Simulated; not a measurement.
## Single-point calculation of In₄Se₄O (part 1 of 3)

In₄Se₄O (slab, 9 atoms in the cell), computed with DFT, PBE, dispersion d3bj, plane waves, PAW, spin-polarised.

The structure derives from an entry of the Crystallography Open Database. Figures and captions count atoms from 1; the log counts them from 0 in places.

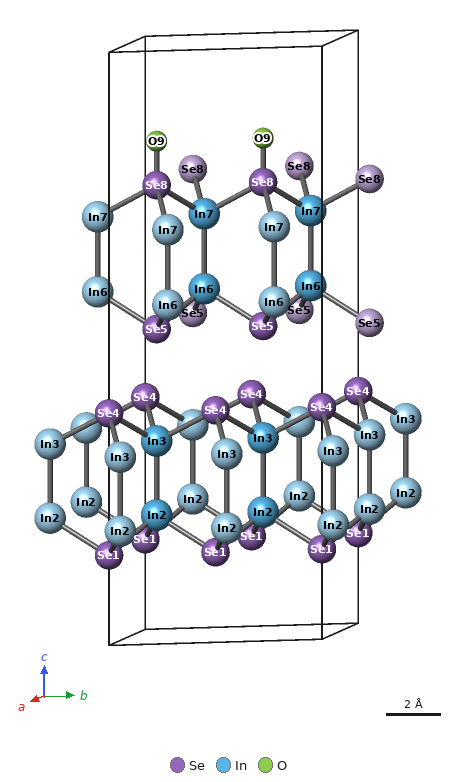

Fig. 1: The input geometry (ball-and-stick view of the 1 × 2 repeat of the cell, with the vacuum cut short, seen slightly off an axis; neighbours outside the cell are drawn fainter; atoms are numbered from 1 in the order of the input). An atom can appear more than once, as a periodic image. Near neighbours in the periodic cell (some may lie outside the picture): Se has 3 In at 2.66 Å; In has 1 In at 2.79 to 2.83 Å and 3 Se at 2.66 to 2.68 Å; Se has 3 In at 2.68 Å and 1 O at 1.66 Å; O has 1 Se at 1.66 Å.

**Input file**
```yaml
crystal:
  lattice:
    - [4.0363944497, 0.0, 0.0]
    - [-2.0181972249, 3.4956201332, 0.0]
    - [0.0, 0.0, 32.6639201529]
  atoms:
    - { symbol: Se, position: [0.0, 0.0, 0.2602259606] }
    - { symbol: In, position: [0.6666666667, 0.3333333333, 0.2994959592] }
    - { symbol: In, position: [0.6666666667, 0.3333333333, 0.3850072874] }
    - { symbol: Se, position: [0.0, 0.0, 0.4243396077] }
    - { symbol: Se, position: [0.6666666667, 0.3333333333, 0.5143764837] }
    - { symbol: In, position: [0.3333333333, 0.6666666667, 0.5537041772] }
    - { symbol: In, position: [0.3333333333, 0.6666666667, 0.6403541868] }
    - { symbol: Se, position: [0.6666666667, 0.3333333333, 0.6807358846] }
    - { symbol: O, position: [0.6666666667, 0.3333333333, 0.7315189381], spin: 2.0 }
basis:
  ecutwfc: "200 eV"
kpoints:
  mp_grid: { grid: [9, 9, 1] }
hamiltonian:
  xc: pbe
  dispersion: d3bj
scf:
  occupations: { method: tetrahedron_uncorrected }
output:
  forces: true
  eigenvalues: true
magnetization:
  spin_polarized: true
efield:
  axis: 3
  dipole_correction: true
  ramp_width: 0.04
```

Launch command:
```bash
dft run input.yaml --threads 2 --pin off --max-ram 5120MiB --backend cpu --events-out ev --progress --plain --runs-dir out
```

**What the program printed**
```
Warning: basis.ecutwfc = 200 eV is below the records' recommended 420 eV, and the density's cutoff is lower with it unless basis.ecutrho_ratio is high enough to keep the records' density cutoff: compare with a run at a higher cutoff
band count auto-derived: 76 (N_el = 122.0; filled up to band 61; 75 by the electrons, moments and atoms)
Engine: dft, x86_64-unknown-linux-gnu
Pseudopotentials: kind: paw
Pseudopotential: Se, paw, valence charge 16, recommended cutoff 420 eV (normal), Se.paw
Pseudopotential: In, paw, valence charge 13, recommended cutoff 420 eV (normal), In.paw
Pseudopotential: O, paw, valence charge 6, recommended cutoff 420 eV (normal), O.paw
Functional definition: PBE
  parameter kappa = 0.804
  parameter beta = 0.06672455060314922
  exchange = pbe_x(kappa = kappa, mu = beta*pi^2/3)
  correlation = pbe_c(beta = beta)
Crystal: 9 atoms, lattice volume = 460.878 Å³
Basis set: ecut = 200 eV, 2991 PW (Γ), exchange–correlation on 40×40×320 points (8 copies of the dense FFT grid, shifted against one another)
Bands: 76, of which v1, the nominal top of the filled ones, is band 61 counted from 1 (60 counted from 0)
Symmetry: 6 space group operations
k-points: 12 of 81 (time reversal used)
Non-local potential: Se, projectors of the file, l = 0: 2, l = 1: 2, l = 2: 3, l = 3: 1
Non-local potential: In, projectors of the file, l = 0: 2, l = 1: 2, l = 2: 2, l = 3: 2
Non-local potential: O, projectors of the file, l = 0: 2, l = 1: 2, l = 2: 1
PAW form: soft (Blöchl's): semilocal exchange-correlation on the pseudo side does not see the compensation charge
PAW one-centre angular grid: Se, 590 points (default); XC on 64 Gauss nodes
PAW one-centre angular grid: In, 590 points (default); XC on 64 Gauss nodes
PAW one-centre angular grid: O, 110 points (default); XC on 64 Gauss nodes
Starting moments: Σ|m| = 2 μB on 1 of 9 sites
Initial wavefunctions: pseudopotential atomic-orbital guess
Functional: x = pbe(κ = 0.804, μ = 0.2195149727645171), c = pbe(β = 0.06672455060314922)
```

Time and hardware: the run behind this (9 atoms in its input) took 17 s of wall time on 2 threads of Intel Xeon 6975P-C (Granite Rapids), with a peak memory of 0.59 GiB. The host was shared with other jobs. The program was a development build.
